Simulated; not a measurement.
## ZrO2 (Cubic zirconia, Fm-3m): free strain along [001] against strain, fitted and tested on a withheld row

The database entry behind the starting cell differs from later determinations by our own check (about 0.5 % short), so it need not match the best structure at ambient conditions.

System: ZrO2 (Cubic zirconia, Fm-3m), 2 O and 1 Zr in the cell. From the study “ZrO2 (Cubic zirconia, Fm-3m) under uniaxial strain along [110]”.

Method: DFT LDA, scalar-relativistic, plane waves, PAW; PAW set soft_1. Settings shared by all rows: cutoff 420 eV, 8×8×8 k-mesh. The PAW files were made for PBE; the program adapts parts of them to the functional of the run, but their partial waves stay those of PBE, an approximation that was not tested in this session. Only the zone centre was solved, so an instability at another wavevector cannot show here.

Stress is positive in compression; energies are extrapolated to zero smearing, and E0 is that at rest; the edges not held and the atoms are relaxed in each cell.

Computed values, one withheld:

| strain (%) | free strain along [001] (%) |
| --- | --- |
| -4 | 0.3690 |
| -3 | ? |
| -2 | 0.1655 |
| -1 | 0.0782 |
| 0 | 0.0000 |
| 1 | -0.0719 |
| 2 | -0.1364 |
| 3 | -0.1952 |
| 4 | -0.2482 |

Choose a law, fit it, and give the withheld free strain along [001] (strain = -3 %).

**Law.** A free edge answers a strain in proportion at first, so a cubic holds the ratio and its change. In symbols, y = c0 + c1 x + c2 x² + c3 x³, both in %, with free strain along [001] in %.

**Fit.** Least squares on 8 rows gives c0 = -5.3035e-4, c1 = -0.074969, c2 = 0.003801 and c3 = -1.3704e-4.

| strain (%) | computed | fit | computed − fit |
| --- | --- | --- | --- |
| -4 | 0.3690 | 0.36893 | 0.00007 |
| -2 | 0.1655 | 0.16571 | -0.00021 |
| -1 | 0.0782 | 0.07838 | -0.00018 |
| 0 | 0.0000 | -0.00053 | 0.00053 |
| 1 | -0.0719 | -0.07184 | -0.00006 |
| 2 | -0.1364 | -0.13636 | -0.00004 |
| 3 | -0.1952 | -0.19493 | -0.00027 |
| 4 | -0.2482 | -0.24836 | 0.00016 |

At zero strain the ratio is −c1 = 0.075, the Poisson ratio for this pair of directions.

**Prediction.** At strain = -3 % the law predicts 0.26229 %. The computed value is 0.2620 %, 0.00029 below the prediction (0.1 % of it). The row lies between fitted rows, so this is an interpolation. The miss is about equal to the rms residual of the fit, 0.00024.

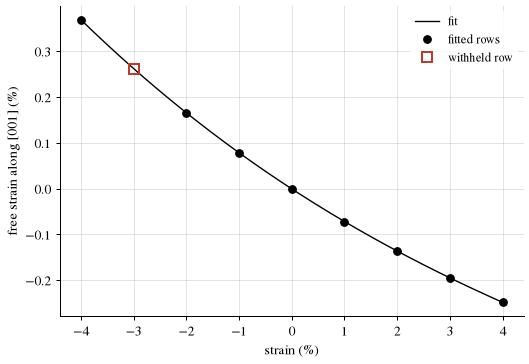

The rows, the fitted law and the withheld row.

Measured cost of this study's runs, whether or not they are used above (LDA, ZrO2, 3 atoms, k-mesh 8×8×8, cutoff 420 eV), all on 4 threads of Intel Xeon at 2.50GHz (Skylake/Cascade Lake), shared host:

| run | runs | wall time |
| --- | --- | --- |
| cell relaxation | 10 | 5.7 to 32 s each |
| DFPT phonons | 9 | 25 to 44 s each |

[Hosts, paths, dates, database ids (printed as entryN), source tags and the programs' standing remarks are cut or masked in the printed files.]
